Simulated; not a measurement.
# Bi₂Se₂S: electron bands

A single layer of Bi₂Se₂S with a hexagonal cell, 6.9 Å from its lowest to its highest nuclei, a = 4.144 Å in the plane. These bands were calculated with the PBE functional (a plane-wave cutoff of 420 eV and 8 × 8 × 1 k-points). Zero is the top of the valence band.

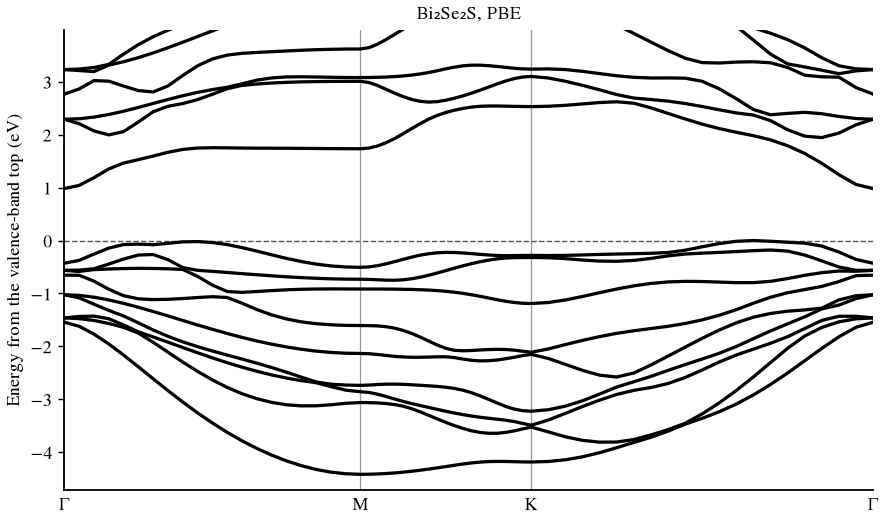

On the lines shown, the highest filled state is between Γ and K (about 35 % of the way from Γ), the lowest empty one at Γ. The gap between them is 0.98 eV and indirect; the smallest vertical gap is 1.41 eV, at Γ. The uppermost set of filled bands, nine in number, spans 4.4 eV on these lines. PBE as a rule gives too small a gap, so the measured one is probably larger. Spin–orbit coupling is left out.

```
point  highest filled (eV)  lowest empty (eV)  difference (eV)
    Γ                −0.43               0.98             1.41
    M                −0.51               1.73             2.24
    K                −0.28               2.53             2.81
```

Measured cost: 20 s on 4 threads of Intel Xeon Platinum 8375C at 2.90GHz (Ice Lake), shared host (SCF and bands, PBE, Bi2Se2S, 5 atoms, k-mesh 8×8×1, cutoff 420 eV).
